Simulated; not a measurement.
# O_i (6-fold void) (+1) in a 72-atom cell of SiO2 (P3_221), part 2 of 2

One charge state (+1) of a self-interstitial in SiO2 (P3_221), run in a cell of 72 host atoms with 1 O put in.

Plane-wave PAW DFT, PBEsol; relaxation and single points of a defect supercell at fixed charge in a uniform background.

So far: Set-up; Relaxation, PBEsol.

### Step 2. Relaxation, PBEsol (continued)

Level of this step: plane-wave PAW DFT, PBEsol; relaxation of all atoms of a defect supercell at fixed charge in a uniform background.

Step by step:

| step | energy less that of the first step (eV) | largest force component (eV/Å) |
| --- | --- | --- |
| 1 | 0.0000 | 3.9138 |
| 2 | -1.6143 | 2.6736 |
| 3 | -2.8456 | 0.5754 |
| 4 | -2.9856 | 0.7396 |
| 5 | -3.4512 | 1.6228 |
| 6 | -3.9236 | 1.2126 |
| 7 | -4.1943 | 0.7995 |
| 8 | -4.2447 | 1.4062 |
| 9 | -4.3370 | 0.5026 |
| 10 | -4.3084 | 0.4203 |
| 11 | -4.3750 | 0.1048 |
| 12 | -4.3778 | 0.1221 |
| 13 | -4.3804 | 0.0465 |
| 14 | -4.3813 | 0.0429 |
| 15 | -4.3815 | 0.0083 |

Relaxation step 10 was tried and not accepted.

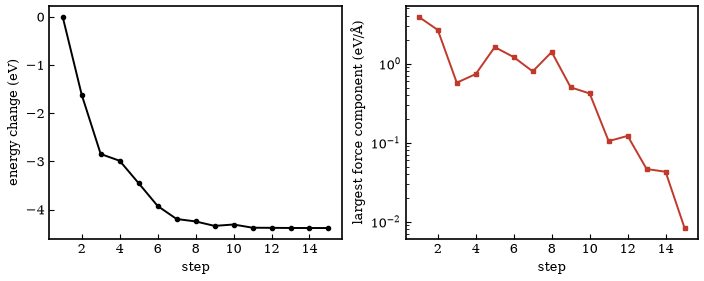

Energy and largest force along the relaxation.

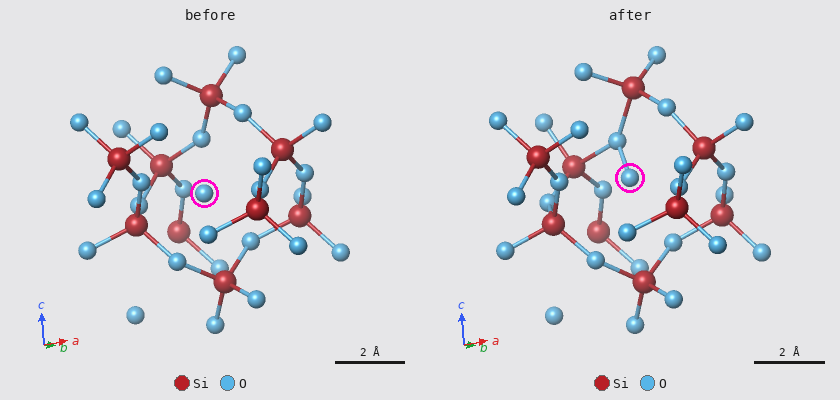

Before and after: the atoms that start within 5 Å of the centre. O73, which moves most, is ringed if it is among them. Bonds to atoms that aren't drawn are left out.

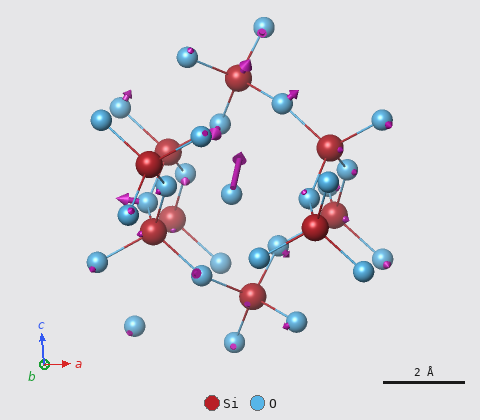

Displacements in the relaxation from the typed sites near the centre, exaggerated, the mean shift taken out; the longest in the cell stands for 0.65 Å. Bonds to atoms that aren't drawn are left out.

The atoms that moved most (Å, from the sites as typed, ahead of the random displacement, the mean shift of all atoms taken out):

```
atom      dx      dy      dz  length
 O73  -0.171   0.464   0.420   0.649
  O7  -0.209  -0.197   0.063   0.294
 O17   0.074  -0.252  -0.125   0.291
Si46   0.170  -0.063   0.151   0.236
Si11  -0.184  -0.117  -0.066   0.228
 O51   0.127   0.051   0.099   0.168
 O15   0.056   0.072   0.128   0.157
  O9  -0.116   0.071   0.020   0.137
```

The largest force component ends at 0.0083 eV/Å, within the tolerance of 0.02 eV/Å. The energy fell by 4.38 eV, counted from the randomly displaced start.

Neighbours of O73 at the end:

| atom | distance (Å) |
| --- | --- |
| O17 | 1.372 |
| O40 | 2.318 |
| Si11 | 2.496 |
| Si46 | 2.608 |
| O51 | 2.620 |
| O7 | 2.630 |
| O23 | 2.632 |
| Si3 | 2.661 |
| O9 | 2.692 |

Among the atoms that came to bonding distance: O17–O73 1.37 Å (from 2.19).

### Step 3. Single point on the relaxed structure

Defect states can disperse in a cell of this size, so the energy is taken again at a 2×2×2 shifted mesh, on the relaxed structure. This run also reports how far each state near the gap is spread, and the spin density at the nuclei.

The sampling is now a 2×2×2 shifted mesh.

qp1_M1.point/input.yaml reads:

```yaml
crystal:
  checkpoint: "../qp1_M1.relax.run"
  host: checkpoint
total_charge: 1
basis:
  ecutwfc: 420
  xc_grid: 2
hamiltonian:
  xc: pbesol
kpoints:
  mp_grid: { grid: [2, 2, 2], shift: [0.5, 0.5, 0.5] }
magnetization:
  spin_polarized: true
  initial_magnetization: 1
  spin_locking: { lock_magnetization: hard }
scf:
  occupations: { method: fermi_dirac, width: 0.01 }
  max_iter: 60
output:
  forces: true
  eigenvalues: true
  charged_corrections:
    epsilon: [2.49, 2.49, 2.52]
    static_epsilon: [4.62, 4.62, 4.85]
    defect_position: [0.462931, 0.173328, 0.405135]
  eigenstates: { localisation: true }
  populations: true
  efg: {}
  band_densities: [{ bands: [v1, v1] }, { bands: [c1, c1] }]
  write_density: true
  write_potential: true
  volumetric_format: npy
  elf: true
checkpoint:
  read: "../qp1_M1.relax.run"
  write: "../qp1_M1.point.run"
  compress: false
  write_wavefunctions: false
  write_every: 100000
```

On the command line:

```sh
> dft run input.yaml --threads 8 --pin off --max-ram 22609MiB --backend cpu --events-out ev --progress --plain --runs-dir out
```

Numbers of over 12 decimals in the logs are rounded to 6 here.

Log:

```text
[...]
crystal.checkpoint: the structure is that of <dir>, a `relax` run, at its step 15: its result, under pbesol at a charge of 1 e; 73 atoms read, 0 with a starting moment; crystal.structure_sha256 for this input is
[...]
Crystal: 73 atoms, lattice volume = 922.944 Å³
Basis set: ecut = 420 eV, 18049 PW (Γ), exchange–correlation on 144×144×150 points (8 copies of the dense FFT grid, shifted against one another)
Bands: 268, of which v1, the nominal top of the filled ones, is band 195 counted from 1 (194 counted from 0)
Symmetry: 1 space group operations
[...]
k-points: 4 of 8 (time reversal used)
[...]
Stability of the state it starts from, as read at its close in the collinear treatment: not read negative (Ritz values of 1 − χ₀K, real part plus size of imaginary part, from 1.0 to 1.3, by its mixing steps under no symmetry); [...]
Starting moments: Σ|m| = 1 μB on 73 of 73 sites; this step starts from the density that it was given
[...]
iter 1 solved again at ethr=2.57e-7 eV; its pass at ethr=3.10e-3 eV (dr2=9.99e-4 eV) is discarded
[...]
SCF iter   6: F=-42477.477482 eV  HF=-42477.477482 eV  |F-HF|=6.94e-9  |Δ(HF+E_count)|=   1.63e-8  Δρ=9.50e-7 (↑7.32e-7 ↓9.50e-7)  dr2=1.79e-8  dr2_m=1.07e-9  M=1.000 μB ∫|m|=1.073 μB  ethr=2.28e-11  ⟨swp⟩=7.5  Hψ=11064  notcnv=0
SCF 1 converged in 6 iterations: F = -42477.477482 eV  dr2 = 1.79e-8
[...]
SCF converged after 6 iterations
[...]
Magnetization: 1.0000 μB (195.0000 up, 194.0000 down)
Absolute magnetization: 1.0751 μB (∫|ρ↑−ρ↓|, with the PAW one-centre terms)
[...]
Per-site moments (μB) at R_I (Å): [(1.8103094371007921e-6, 0.667494), (4.481388451786678e-5, 0.667090), (-0.000282985, 0.664026), [... 70 left out ...]
Free energy (F): -42477.477482 eV
[...]
Internal energy: -42477.477482 eV  (E = F + TS)
E sigma→0 (E₀):  -42477.477482 eV
Fermi energy:    2.961788 (↑ 5.111924, ↓ 2.960411) eV
[...]
--- Forces (eV/Å), atoms counted from 1 ---
  atom   1  Si    -0.00466620    -0.00171791     0.00436323
  atom   2  Si    -0.00180593    -0.00137026    -0.00046664
  atom   3  Si    -0.00729682    -0.01323930    -0.00035627
  [... 3 atoms left out ...]
  atom   7  O      0.00200135     0.00154851    -0.00062066
  [... 1 atom left out ...]
  atom   9  O      0.00902075     0.00397812    -0.00059101
  [... 7 atoms left out ...]
  atom  17  O      0.00882934    -0.00314846    -0.00061865
  [... 5 atoms left out ...]
  atom  23  O      0.00873237    -0.00179905     0.00766439
  [... 13 atoms left out ...]
  atom  37  Si     0.00355362    -0.00114754    -0.00118903
  [... 2 atoms left out ...]
  atom  40  O     -0.00729663    -0.00113698     0.00093229
  [... 2 atoms left out ...]
  atom  43  O     -0.00475229     0.00456759     0.00635077
  [... 7 atoms left out ...]
  atom  51  O      0.00674229    -0.00435622    -0.00110978
  [... 21 atoms left out ...]
  atom  73  O     -0.01509217     0.00370223     0.00410292
  max |Σ_I F_I| component: 1.05e-4 eV/Å
--- PAW observables at the nuclei: V_zz in 10²¹ V/m², potentials from the cell's mean, atoms counted from 1 ---
  [... 4 lines on atoms farther from the defect left out ...]
  atom   3  Si V_zz =    +0.840073   η = 0.3872   by run symmetry: allowed
            electrostatic potential = -1354.714735 V   contact ρ = 12751.905783 e/Å³   contact ρ_s (e/Å³): all electrons -0.011769, valence -0.012092
  [... 6 lines on atoms farther from the defect left out ...]
  atom   7  O  V_zz =    +9.221719   η = 0.3412   by run symmetry: allowed
[...]
atom   9  O  V_zz =    +9.702443   η = 0.1724   by run symmetry: allowed
[...]
atom  17  O  V_zz =   +17.593307   η = 0.6090   by run symmetry: allowed
[...]
atom  23  O  V_zz =    +9.275385   η = 0.3084   by run symmetry: allowed
[...]
atom  37  Si V_zz =    +1.101633   η = 0.7294   by run symmetry: allowed
[...]
atom  40  O  V_zz =    +8.535252   η = 0.4004   by run symmetry: allowed
[...]
atom  43  O  V_zz =    +9.261130   η = 0.1952   by run symmetry: allowed
[...]
atom  51  O  V_zz =    +9.670037   η = 0.2923   by run symmetry: allowed
[...]
atom  73  O  V_zz =   -30.680862   η = 0.8519   by run symmetry: allowed
[...]
F Makov-Payne    = n/a  (the rows are of the electrons' constant alone; dft place-levels tells what screens the charge)
[...]
--- Band table (eV; the first three rows and the last of 8) ---
[...]
[... further k-points left out ...]
--- Löwdin populations: 73 sites ---
  site symbol       q [e]    m [muB]
     0     Si      2.2290    -0.0000
     1     Si      2.2286    -0.0001
     2     Si      2.2357    -0.0031
  [... 3 atoms left out ...]
     6      O      6.7478    -0.0009
  [... 1 atom left out ...]
     8      O      6.7604     0.0115
  [... 7 atoms left out ...]
    16      O      6.2331     0.1649
  [... 5 atoms left out ...]
    22      O      6.7605     0.0316
  [... 13 atoms left out ...]
    36     Si      2.2261    -0.0016
  [... 2 atoms left out ...]
    39      O      6.7192     0.1046
  [... 2 atoms left out ...]
    42      O      6.7657     0.0008
  [... 7 atoms left out ...]
    50      O      6.7508    -0.0000
  [... 21 atoms left out ...]
    72      O      6.1066     0.6554
  spilling = 0.013476 (of n_electrons = 389.000000)
--- Band densities, each state counted as filled ---
  window                                       electrons  max residual (eV)  cut levels
  bands: [v1, v1]                    1.000000 + 1.000000             1.5e-4           0
  bands: [c1, c1]                    1.000000 + 1.000000             4.0e-4           0
```

It took 2 min on 8 threads of Arm Neoverse V2, shared host; peak memory 8.1 GiB.

In the SCF lines HF is the Harris–Foulkes energy and dr2 the Hartree energy of the density residual, in eV; the loop may stop once dr2 is under the threshold and the program's other checks hold. Hψ counts applications of the Hamiltonian.

Under PBEsol at a 2×2×2 shifted mesh the largest force component on this structure is 0.02 eV/Å.

States next to the filling edge at the first k-point, on the run's own zero (eigenstates.tsv). The participation number counts the atoms that a state is spread over, of 73; bands count from 0.

```csv
spin,band,energy (eV),occupation,participation,largest share on,share
down,188,2.291,1.00,28.0,O73,0.10
down,189,2.315,1.00,30.6,O73,0.06
down,190,2.335,1.00,23.5,O60,0.09
down,191,2.382,1.00,33.5,O14,0.06
down,192,2.413,1.00,29.2,O59,0.08
down,193,2.428,1.00,15.1,O73,0.22
down,194,3.487,0.00,2.6,O73,0.59
down,195,8.204,0.00,3.8,O73,0.40
down,196,8.797,0.00,40.8,O17,0.07
down,197,9.367,0.00,36.2,Si46,0.07
down,198,9.572,0.00,53.9,O5,0.04
up,189,2.270,1.00,35.2,O73,0.06
up,190,2.309,1.00,32.6,O8,0.06
up,191,2.333,1.00,28.3,O24,0.07
up,192,2.377,1.00,33.1,O42,0.06
up,193,2.386,1.00,32.3,O69,0.06
up,194,2.424,1.00,30.7,O58,0.06
up,195,7.812,0.00,3.2,O73,0.43
up,196,8.762,0.00,39.1,O17,0.07
up,197,9.343,0.00,37.3,Si46,0.07
up,198,9.566,0.00,53.7,O5,0.04
up,199,9.780,0.00,54.3,O16,0.04
```

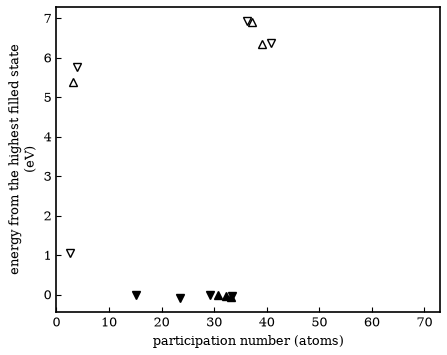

States next to the filling edge at the first k-point: energy against spread. Filled marks are occupied, open marks empty; triangles up and down are the spins.

Under PBEsol at the first k-point of a 2×2×2 shifted mesh, the highest filled state is spin down, spread over 15 of 73 atoms, and the lowest empty one, 1.06 eV above it, is spin down, spread over 3 of 73 atoms.

Valence electrons by atom (Löwdin), nearest atoms first, with the excess over far atoms of the same element, which can also hold differences between inequivalent host sites (the log counts sites from 0):

```
atom  distance from the centre (Å)  electrons  excess
 O73                          0.65      6.107  -0.662
 O17                          1.95      6.233  -0.535
  O9                          2.16      6.760  -0.008
 O23                          2.23      6.761  -0.008
 Si3                          2.25      2.236   0.007
 O40                          2.29      6.719  -0.049
  O7                          2.61      6.748  -0.021
 O43                          2.63      6.766  -0.003
```

The largest moments in the atoms' spheres: O73 0.43, O17 0.11, O40 0.08, O23 0.03, O18 0.01, O9 0.01 μB.

Isotropic hyperfine couplings from the contact spin densities (Fermi contact term with core polarisation, no dipolar part), the largest:

```
atom  isotope  distance from the centre (Å)  contact spin density (e/Å³)  A (MHz)
 O40      17O                          2.29                        0.257    -23.1
 O73      17O                          0.65                        0.236    -21.2
 O17      17O                          1.95                        0.151    -13.6
 O23      17O                          2.23                        0.142    -12.8
Si57     29Si                          3.15                      -0.0284      3.7
Si11     29Si                          2.85                      -0.0263      3.5
 O18      17O                          3.67                       0.0339     -3.0
Si37     29Si                          2.69                      -0.0227      3.0
 O63      17O                          4.45                       0.0243     -2.2
 Si3     29Si                          2.25                      -0.0118      1.6
```

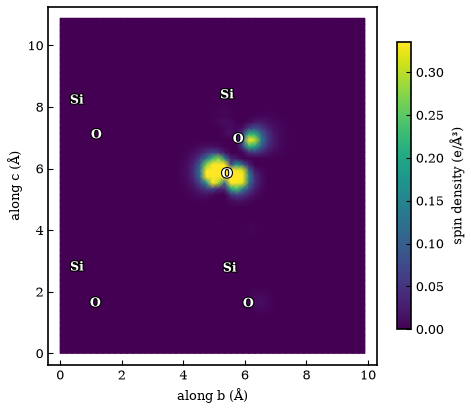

Spin density in the bc plane at fractional x = 0.463, through the centre, with atoms of O and Si within 0.45 Å of it.

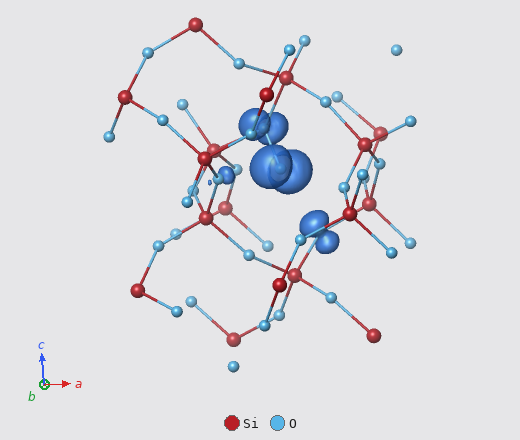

Surface of spin density = 0.058 e/Å³, which holds about 70 % of the integral of its size. Atoms within 5.5 Å of the centre are drawn. Bonds to atoms that aren't drawn are left out.

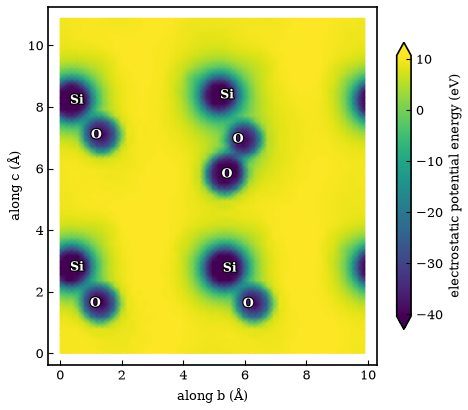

Electrostatic potential energy in the bc plane at fractional x = 0.463, through the centre, with atoms of O and Si within 0.45 Å of it. With pseudopotentials it is smooth inside the atoms' cores, unlike the true potential.

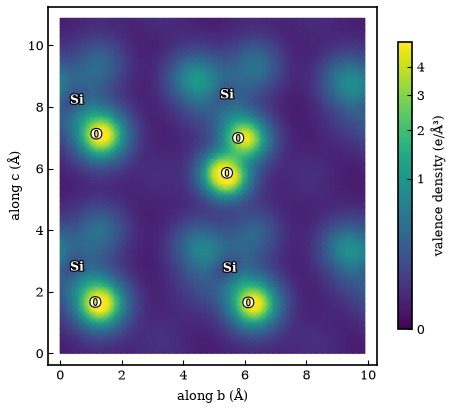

Valence density in the bc plane at fractional x = 0.463, through the centre, with atoms of O and Si within 0.45 Å of it. It is the smooth field of the valence electrons, not physical close to the nuclei. The colour scale is stretched toward low values.

### Step 4. What came out

```json
{
  "charge": "+1",
  "total moment": "1.00 μB, locked in the input",
  "energy gained in the first finished relaxation of this state as set up": "4.38 eV, from the start as set up",
  "largest displacement from the places given at the start": "0.65 Å",
  "neighbours of O73": "O 1.37, O 2.32, Si 2.50, Si 2.61, O 2.62, O 2.63, O 2.63, Si 2.66 Å",
  "highest filled state at the first k-point": "spin down, spread over 15 of 73 atoms",
  "lowest empty state at the first k-point": "1.06 eV above it, spin down, spread over 3 of 73 atoms",
  "largest moment in an atom's sphere": "0.43 μB on O73",
  "largest contact hyperfine coupling": "-23 MHz (17O, O40)"
}
```

At charge +1 the cell relaxes by 4.38 eV from its start (a figure that depends in part on that start) in its first finished relaxation; after the last one (PBEsol) atoms stand up to 0.65 Å from the places given at the start; at the first k-point the highest filled state is spread over 15 of 73 atoms and the lowest empty one lies 1.06 eV above it. The energy fell by 4.382 eV from the randomly displaced start; against the sites as typed, O73 ends farthest off, by 0.65 Å, once the mean shift is taken out. O73 ends 0.65 Å from where it was put, so the defect's name tells the start alone. What this leaves open: PBEsol makes the gap too small and tends to spread out bound carriers.

[Logs are printed without paths, hosts, clocks, repeated set-up lines and the standing remarks that a program may print on its own settings, such as how far it seeks lower states.]

[Hosts, paths, dates, database ids (printed as entryN), source tags and the programs' standing remarks are cut or masked in the printed files.]

[A defect's name tells the site on which it was built; relaxed atoms can leave that site.]

[For some hosts the program warned that the k-mesh of the response run may be too coarse for force constants and the static dielectric constant; such warnings are not shown here.]
